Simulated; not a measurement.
**Al2O3: density, localisation and related maps**

The calculation's input:

```
crystal:
  lattice:
    - [2.3866493474, 1.3779326432, 4.3377178304]
    - [-2.3866493474, 1.3779326432, 4.3377178304]
    - [0.0, -2.7558652864, 4.3377178304]
  atoms:
    - { symbol: Al, position: [0.8520350473, 0.8520350473, 0.8520350473] }
    - { symbol: Al, position: [0.6479649527, 0.6479649527, 0.6479649527] }
    - { symbol: Al, position: [0.1479649527, 0.1479649527, 0.1479649527] }
    - { symbol: Al, position: [0.3520350473, 0.3520350473, 0.3520350473] }
    - { symbol: O, position: [0.0558571577, 0.4441428423, 0.75] }
    - { symbol: O, position: [0.75, 0.0558571577, 0.4441428423] }
    - { symbol: O, position: [0.4441428423, 0.75, 0.0558571577] }
    - { symbol: O, position: [0.9441428423, 0.5558571577, 0.25] }
    - { symbol: O, position: [0.25, 0.9441428423, 0.5558571577] }
    - { symbol: O, position: [0.5558571577, 0.25, 0.9441428423] }
basis:
  ecutwfc: 520.0
kpoints:
  mp_grid: { grid: [6, 6, 6] }
hamiltonian:
  xc: pbesol
  pseudopotentials: { kind: paw, paw: { folder: soft_1 } }
scf:
  occupations: { method: gaussian, width: 0.05 }
output:
  forces: true
  stress: true
  eigenvalues: true
  write_density: true
  write_potential: true
  elf: true
  volumetric_format: npy
```

Run with:

```sh
dft run input.yaml --threads 2 --pin off --max-ram 4096MiB --backend cpu --events-out ev --progress --plain --runs-dir out
```

Below, planes, directions and counts refer to the conventional cell (a = 4.77 Å, b = 4.77 Å, c = 13.01 Å, α = 90.00°, β = 90.00°, γ = 120.00°).

Space group R-3c; PAW files of the earlier set (soft_1).

These are results of an electronic-structure code, DFT PBEsol, scalar-relativistic, plane waves, PAW, not measurements.

The density is the valence pseudo-density of a PAW calculation; it isn't the true density close to the nuclei.

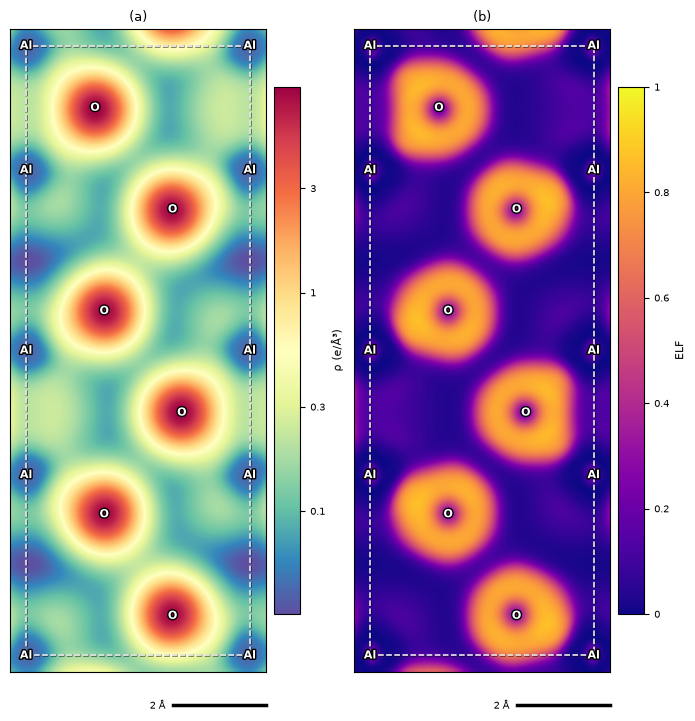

Figure 1. (a) valence electron density; (b) ELF on the (010) plane of the conventional cell.

> What does the map show?

- Atoms in the plane: Al and O.
- Al–O (1.86 Å): ρ at the midpoint is about 0.64 e/Å³; the ELF peaks at about 0.85 in the valence shell of O, 0.7 Å from its nucleus, and is about 0.80 at the midpoint.
- Al–O (1.97 Å): the density is about 0.51 e/Å³ at the midpoint; the ELF peaks at about 0.85 in the valence shell of O, 0.7 Å from its nucleus, and is about 0.75 at the midpoint.
- Between the atoms the lowest density in this plane is 0.03 e/Å³.

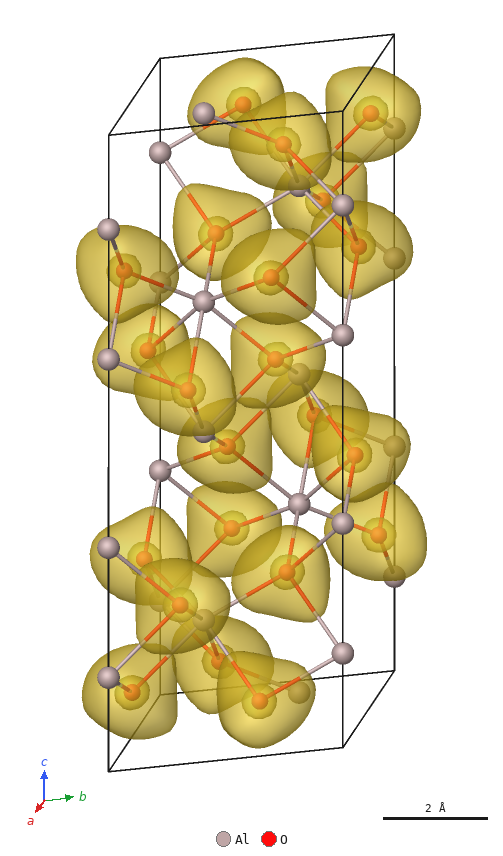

Figure 2. Isosurface of the electron localisation function at 0.65 (yellow), seen at an oblique angle. Only the valence region is drawn (cores and ρ < 0.01 e/Å³ removed). Sticks mark near contacts.

> Where are the electrons localised?

The ELF exceeds this value in 18 regions on O in which the atom's valence shell and bonds are merged, counted in one cell of 30 atoms. Any copies at cell faces, edges or corners count once.

> Does the calculation give a band gap?

It is gapped, with a Kohn–Sham gap of 6.0 eV on the k-point mesh (the band edges may lie off the mesh, which would make the gap smaller).

Time and hardware: the PBEsol single point behind this (10 atoms in its input) took 9.9 s (wall time) on 2 threads of Arm Neoverse N1, with a peak memory of 0.41 GiB. The host was shared, so the time is rough. The program was a development build.
